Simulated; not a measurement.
# Preparing CaWO4 (I4_1/a) as a host crystal, part 3 of 3

Aim: the runs on the perfect crystal CaWO4 (I4_1/a) that a defect calculation needs first.

Plane-wave PAW DFT, r2SCAN; relaxation of the host's cell and atoms (the session's first sound run).

So far: The starting structure; Host cell relaxation; Primitive cell on a dense mesh; Self-consistent run; Defect free supercell relaxed from its symmetric sites.

## (6) Defect free supercell relaxed from displaced atoms

This step: plane-wave PAW DFT, r2SCAN; relaxation of the defect-free supercell from random displacements, a test of the host's stability.

pristine.rattled/input.yaml reads:

```yaml
crystal:
  lattice:
    - [5.2431229901, 5.2431229901, 0.0]
    - [-5.2431229901, 5.2431229901, 0.0]
    - [0.0, 0.0, 11.3422882984]
  atoms:
    - { symbol: Ca, position: [0.25, 0.25, 0.75] }
    - { symbol: Ca, position: [0.25, 0.75, 0.25] }
    - { symbol: Ca, position: [0.75, 0.25, 0.25] }
    - { symbol: Ca, position: [0.75, 0.75, 0.75] }
    - { symbol: Ca, position: [0.0, 0.0, 0.5] }
    - { symbol: Ca, position: [0.0, 0.5, 0.0] }
    - { symbol: Ca, position: [0.5, 0.0, 0.0] }
    - { symbol: Ca, position: [0.5, 0.5, 0.5] }
    - { symbol: W, position: [0.25, 0.25, 0.25] }
    - { symbol: W, position: [0.25, 0.75, 0.75] }
    - { symbol: W, position: [0.75, 0.25, 0.75] }
    - { symbol: W, position: [0.75, 0.75, 0.25] }
    - { symbol: W, position: [0.0, 0.0, 0.0] }
    - { symbol: W, position: [0.0, 0.5, 0.5] }
    - { symbol: W, position: [0.5, 0.0, 0.5] }
    - { symbol: W, position: [0.5, 0.5, 0.0] }
    - { symbol: O, position: [0.0439050063, 0.1973995701, 0.9140203081] }
    - { symbol: O, position: [0.0439050063, 0.6973995701, 0.4140203081] }
    - { symbol: O, position: [0.5439050063, 0.1973995701, 0.4140203081] }
    - { symbol: O, position: [0.5439050063, 0.6973995701, 0.9140203081] }
    - { symbol: O, position: [0.4560949937, 0.3026004299, 0.9140203081] }
    - { symbol: O, position: [0.4560949937, 0.8026004299, 0.4140203081] }
    - { symbol: O, position: [0.9560949937, 0.3026004299, 0.4140203081] }
    - { symbol: O, position: [0.9560949937, 0.8026004299, 0.9140203081] }
    - { symbol: O, position: [0.2060949937, 0.0526004299, 0.3359796919] }
    - { symbol: O, position: [0.2060949937, 0.5526004299, 0.8359796919] }
    - { symbol: O, position: [0.7060949937, 0.0526004299, 0.8359796919] }
    - { symbol: O, position: [0.7060949937, 0.5526004299, 0.3359796919] }
    - { symbol: O, position: [0.2939050063, 0.4473995701, 0.3359796919] }
    - { symbol: O, position: [0.2939050063, 0.9473995701, 0.8359796919] }
    - { symbol: O, position: [0.7939050063, 0.4473995701, 0.8359796919] }
    - { symbol: O, position: [0.7939050063, 0.9473995701, 0.3359796919] }
    - { symbol: O, position: [0.0526004299, 0.2939050063, 0.1640203081] }
    - { symbol: O, position: [0.0526004299, 0.7939050063, 0.6640203081] }
    - { symbol: O, position: [0.5526004299, 0.2939050063, 0.6640203081] }
    - { symbol: O, position: [0.5526004299, 0.7939050063, 0.1640203081] }
    - { symbol: O, position: [0.4473995701, 0.2060949937, 0.1640203081] }
    - { symbol: O, position: [0.4473995701, 0.7060949937, 0.6640203081] }
    - { symbol: O, position: [0.9473995701, 0.2060949937, 0.6640203081] }
    - { symbol: O, position: [0.9473995701, 0.7060949937, 0.1640203081] }
    - { symbol: O, position: [0.1973995701, 0.4560949937, 0.5859796919] }
    - { symbol: O, position: [0.1973995701, 0.9560949937, 0.0859796919] }
    - { symbol: O, position: [0.6973995701, 0.4560949937, 0.0859796919] }
    - { symbol: O, position: [0.6973995701, 0.9560949937, 0.5859796919] }
    - { symbol: O, position: [0.3026004299, 0.0439050063, 0.5859796919] }
    - { symbol: O, position: [0.3026004299, 0.5439050063, 0.0859796919] }
    - { symbol: O, position: [0.8026004299, 0.0439050063, 0.0859796919] }
    - { symbol: O, position: [0.8026004299, 0.5439050063, 0.5859796919] }
basis:
  ecutwfc: 500
  xc_grid: 2
hamiltonian:
  xc: r2scan
kpoints:
  mp_grid: { grid: [1, 1, 1] }
scf:
  occupations: { method: fermi_dirac, width: 0.01 }
  max_iter: 80
output:
  forces: true
relax:
  f_tol: 0.01
  max_steps: 120
  random_displacement: { amplitude: 0.08, seed: 57 }
checkpoint:
  write: "../pristine.rattled.run"
  compress: false
  write_wavefunctions: false
  write_every: 100000
```

The run is started by

```
> dft run input.yaml --threads 4 --pin off --max-ram 7536MiB --backend cpu --events-out ev --progress --plain --runs-dir out
```

Numbers of over 12 decimals in the logs are rounded to 6 here.

The program printed:

```text
[...]
Crystal: 48 atoms, lattice volume = 623.607 Å³
Basis set: ecut = 500 eV, 15865 PW (Γ), exchange–correlation on 120×120×180 points (8 copies of the dense FFT grid, shifted against one another)
Bands: 240, of which v1, the nominal top of the filled ones, is band 192 counted from 1 (191 counted from 0)
Symmetry: 1 space group operations
k-points: 1
[...]
SCF iter   1: F=—  HF=-115996.733961 eV  |F-HF|=—  |Δ(HF+E_count)|=         —  Δρ=1.10e-2  dr2=1.00e0  dr2_τ=3.15e0  ethr=1.77e-3  ⟨swp⟩=6.0  Hψ=949  notcnv=0  defer=16
[...]
SCF iter   8: F=-115997.362231 eV  HF=-115997.362231 eV  |F-HF|=1.67e-7  |Δ(HF+E_count)|=   1.60e-6  Δρ=9.22e-6  dr2=4.77e-7  dr2_τ=5.69e-8  ethr=6.51e-10  ⟨swp⟩=3.0  Hψ=813  notcnv=0
SCF 1 converged in 8 iterations: F = -115997.362231 eV  dr2 = 4.77e-7
[...]
relax step   1: F+E_penalty+E_count = -115997.36223098 eV  Δ(F+E_penalty+E_count) = +0.000e0 eV  max|allowed force component| = 7.574e0 eV/Å  Δτ_max = 0.0000 Å  (8 SCF iters, dr2 threshold 2.50e-6 eV, accepted)
[...]
relax step   2: F+E_penalty+E_count = -115999.85249008 eV  Δ(F+E_penalty+E_count) = -2.490e0 eV  max|allowed force component| = 1.824e0 eV/Å  Δτ_max = 0.1943 Å  (7 SCF iters, dr2 threshold 1.00e-4 eV, accepted)
relax step   3: F+E_penalty+E_count = -116000.62760153 eV  Δ(F+E_penalty+E_count) = -7.751e-1 eV  max|allowed force component| = 6.238e-2 eV/Å  Δτ_max = 0.1771 Å  (7 SCF iters, dr2 threshold 1.00e-4 eV, accepted)
relax step   4: F+E_penalty+E_count = -116000.62761110 eV  Δ(F+E_penalty+E_count) = -9.568e-6 eV  max|allowed force component| = 6.266e-2 eV/Å  Δτ_max = 0.0000 Å  (5 SCF iters, accepted)
relax step   5: F+E_penalty+E_count = -116000.63298742 eV  Δ(F+E_penalty+E_count) = -5.376e-3 eV  max|allowed force component| = 4.770e-3 eV/Å  Δτ_max = 0.0165 Å  (7 SCF iters, dr2 threshold 2.45e-7 eV, accepted)
[...]
SCF iter   2: F=-116000.632988 eV  HF=-116000.632987 eV  |F-HF|=1.83e-8  |Δ(HF+E_count)|=   2.15e-8  Δρ=3.42e-6  dr2=5.76e-8  dr2_τ=1.21e-8  ethr=2.60e-11  ⟨swp⟩=3.0  Hψ=735  notcnv=0
SCF 6 converged in 2 iterations: F = -116000.632988 eV  dr2 = 5.76e-8
relax step   6: F+E_penalty+E_count = -116000.63298751 eV  Δ(F+E_penalty+E_count) = -9.063e-8 eV  max|allowed force component| = 4.790e-3 eV/Å  Δτ_max = 0.0000 Å  (2 SCF iters, accepted)
[...]
SCF iter   2: F=-116000.632988 eV  HF=-116000.632988 eV  |F-HF|=1.07e-8  |Δ(HF+E_count)|=   1.77e-8  Δρ=2.01e-6  dr2=2.28e-8  dr2_τ=2.19e-9  ethr=1.50e-11  ⟨swp⟩=3.0  Hψ=564  notcnv=0
SCF 7 converged in 2 iterations: F = -116000.632988 eV  dr2 = 2.28e-8
SCF converged after 2 iterations
Free energy (F): -116000.632988 eV
[...]
Internal energy: -116000.632988 eV  (E = F + TS)
E sigma→0 (E₀):  -116000.632988 eV
Fermi energy:    9.236785 eV
[...]
--- Forces (eV/Å), atoms counted from 1 ---
  atom   1  Ca    -0.00028046     0.00010412    -0.00001252
  atom   2  Ca    -0.00086951     0.00011366    -0.00028857
  atom   3  Ca    -0.00013807     0.00013222    -0.00009459
  atom   4  Ca     0.00056667    -0.00035123     0.00101497
  atom   5  Ca    -0.00076125     0.00145955    -0.00231903
  atom   6  Ca    -0.00117167    -0.00003390    -0.00016048
  atom   7  Ca     0.00053455     0.00055924     0.00013589
  atom   8  Ca     0.00012424     0.00020820    -0.00358864
  atom   9  W      0.00058240    -0.00047824    -0.00375507
  atom  10  W     -0.00008452     0.00074624     0.00209938
  atom  11  W      0.00024711     0.00131082     0.00184025
  atom  12  W     -0.00012954     0.00186248    -0.00487689
  atom  13  W     -0.00048833     0.00020888    -0.00143427
  atom  14  W      0.00183867     0.00096218     0.00364803
  atom  15  W     -0.00014771     0.00251675     0.00004025
  atom  16  W      0.00254870     0.00130589     0.00267374
  atom  17  O     -0.00162897    -0.00433770     0.00239452
  atom  18  O      0.00126995    -0.00170821     0.00175507
  atom  19  O      0.00049032    -0.00132786     0.00204351
  atom  20  O     -0.00186131    -0.00037614     0.00125765
  atom  21  O      0.00114217     0.00130942     0.00267015
  atom  22  O      0.00227582     0.00001198     0.00004487
  atom  23  O      0.00369864    -0.00066283     0.00082873
  atom  24  O     -0.00114134     0.00384451     0.00268928
  atom  25  O      0.00259963     0.00062262    -0.00159639
  atom  26  O     -0.00055619     0.00258836    -0.00237204
  atom  27  O     -0.00033448     0.00237828    -0.00306400
  atom  28  O      0.00360406    -0.00315499     0.00070133
  atom  29  O     -0.00294046     0.00100165     0.00087586
  atom  30  O     -0.00311614    -0.00098801    -0.00197426
  atom  31  O     -0.00081199    -0.00263930    -0.00265998
  atom  32  O     -0.00076489    -0.00159054    -0.00197513
  atom  33  O     -0.00001401    -0.00304160     0.00234945
  atom  34  O      0.00034911    -0.00275558     0.00257689
  atom  35  O     -0.00083009    -0.00065986     0.00241542
  atom  36  O      0.00266753    -0.00038698     0.00053876
  atom  37  O     -0.00078734     0.00145241     0.00298708
  atom  38  O     -0.00190521    -0.00053881     0.00196489
  atom  39  O      0.00043919     0.00073379    -0.00332441
  atom  40  O     -0.00112269    -0.00067977     0.00019646
  atom  41  O     -0.00266780     0.00080307    -0.00409483
  atom  42  O      0.00016545     0.00261925    -0.00137298
  atom  43  O     -0.00121126     0.00187835    -0.00318991
  atom  44  O     -0.00106726    -0.00008925    -0.00167746
  atom  45  O      0.00189260    -0.00139671     0.00043978
  atom  46  O      0.00066402    -0.00149510     0.00052103
  atom  47  O     -0.00063332    -0.00142938     0.00083932
  atom  48  O     -0.00008493    -0.00059207    -0.00202731
  max |Σ_I F_I| component: 4.32e-3 eV/Å
--- Relaxed structure (6 steps of the walk, 6 accepted, 0 SCFs on fresh bases) ---
  F+E_penalty+E_count = -116000.63298751 eV   max|allowed force component| = 4.790e-3 eV/Å
  atoms:
    - { symbol: Ca, position: [0.250737, 0.249594, 0.750900] }
    - { symbol: Ca, position: [0.250724, 0.749688, 0.250909] }
    - { symbol: Ca, position: [0.750709, 0.249746, 0.250895] }
    - { symbol: Ca, position: [0.750770, 0.749667, 0.750891] }
    - { symbol: Ca, position: [0.000712, -0.000263, 0.500952] }
    - { symbol: Ca, position: [0.000743, 0.499624, 0.000911] }
    - { symbol: Ca, position: [0.500691, -0.000390, 0.000912] }
    - { symbol: Ca, position: [0.500734, 0.499693, 0.500963] }
    - { symbol: W, position: [0.250724, 0.249722, 0.250930] }
    - { symbol: W, position: [0.250778, 0.749550, 0.750869] }
    - { symbol: W, position: [0.750712, 0.249589, 0.750960] }
    - { symbol: W, position: [0.750705, 0.749813, 0.250963] }
    - { symbol: W, position: [0.000728, -0.000435, 0.000859] }
    - { symbol: W, position: [0.000731, 0.499809, 0.500908] }
    - { symbol: W, position: [0.500732, -0.000233, 0.500911] }
    - { symbol: W, position: [0.500723, 0.499598, 0.000830] }
    - { symbol: O, position: [0.045867, 0.196694, 0.914998] }
    - { symbol: O, position: [0.045689, 0.696921, 0.414991] }
    - { symbol: O, position: [0.545646, 0.196853, 0.414951] }
    - { symbol: O, position: [0.545789, 0.696713, 0.914956] }
    - { symbol: O, position: [0.455775, 0.302470, 0.914913] }
    - { symbol: O, position: [0.455701, 0.802678, 0.415018] }
    - { symbol: O, position: [0.955683, 0.302737, 0.415002] }
    - { symbol: O, position: [0.955771, 0.802419, 0.914953] }
    - { symbol: O, position: [0.205632, 0.052644, 0.336832] }
    - { symbol: O, position: [0.205790, 0.552440, 0.836781] }
    - { symbol: O, position: [0.705787, 0.052462, 0.836880] }
    - { symbol: O, position: [0.705710, 0.552735, 0.336874] }
    - { symbol: O, position: [0.295750, 0.446854, 0.336804] }
    - { symbol: O, position: [0.295784, 0.946612, 0.836803] }
    - { symbol: O, position: [0.795714, 0.446694, 0.836871] }
    - { symbol: O, position: [0.795716, 0.946937, 0.336860] }
    - { symbol: O, position: [0.053666, 0.294765, 0.164999] }
    - { symbol: O, position: [0.053717, 0.794634, 0.664935] }
    - { symbol: O, position: [0.553686, 0.294559, 0.664963] }
    - { symbol: O, position: [0.553588, 0.794798, 0.165065] }
    - { symbol: O, position: [0.447748, 0.204670, 0.164952] }
    - { symbol: O, position: [0.447916, 0.704656, 0.664965] }
    - { symbol: O, position: [0.947860, 0.204634, 0.665113] }
    - { symbol: O, position: [0.947771, 0.704729, 0.165033] }
    - { symbol: O, position: [0.197817, 0.454705, 0.586831] }
    - { symbol: O, position: [0.197768, 0.954583, 0.086811] }
    - { symbol: O, position: [0.697742, 0.454652, 0.086832] }
    - { symbol: O, position: [0.697844, 0.954756, 0.586826] }
    - { symbol: O, position: [0.303601, 0.044750, 0.586789] }
    - { symbol: O, position: [0.303646, 0.544716, 0.086721] }
    - { symbol: O, position: [0.803667, 0.044657, 0.086779] }
    - { symbol: O, position: [0.803650, 0.544687, 0.586858] }
```

Wall time 23 s (4 threads of Intel Xeon Platinum 8375C at 2.90GHz (Ice Lake), shared host); peak memory 1.1 GiB.

The steps of the relaxation:

```tsv
step	energy less that of the first step (eV)	largest force component (eV/Å)
1	0.0000	7.5744
2	-2.4903	1.8243
3	-3.2654	0.0624
4	-3.2654	0.0627
5	-3.2708	0.0048
6	-3.2708	0.0048
```

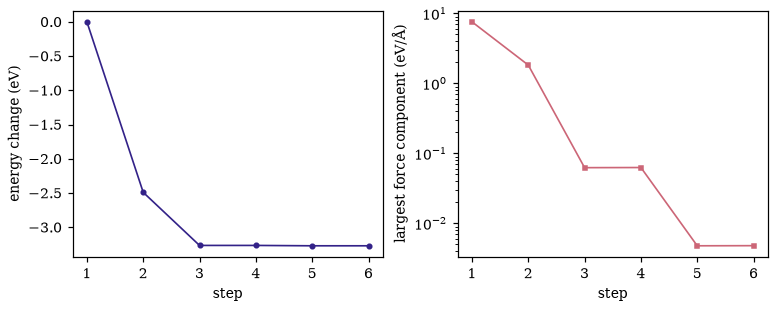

Energy and largest force along the relaxation.

The relaxation ends 68 meV an atom lower than the displaced start, with a largest force component of 0.0048 eV/Å.

## (7) Outcome

- primitive cell vectors, lengths: 6.775, 6.775, 6.775 Å
- supercell relaxed in its symmetry less the displaced and relaxed one: 0.000 eV
- energy an atom at the zone centre alone less that on the dense mesh: 0.013 eV

What this shows: Step 2: The cell shrank by 0.5 % in volume. Step 2: First to last step the energy falls by 0.018 eV, across changes of basis; the largest move, 0.008 Å, is that of O12 and 7 other atoms alike. Step 6: The energy fell by 3.271 eV from the randomly displaced start; against the sites as typed, O17 ends farthest off, by 0.01 Å, once the mean shift is taken out. The displaced cell ends within 0.01 eV of the symmetric one relaxed in its symmetry, so no lower structure shows in this supercell. All at zero temperature.

[Logs are printed without paths, hosts, clocks, repeated set-up lines and the standing remarks that a program may print on its own settings, such as how far it seeks lower states.]

[Hosts, paths, dates, database ids (printed as entryN), source tags and the programs' standing remarks are cut or masked in the printed files.]

[Runs of the host that timed out are not shown.]

[For some hosts the program warned that the k-mesh of the response run may be too coarse for force constants and the static dielectric constant; such warnings are not always shown.]
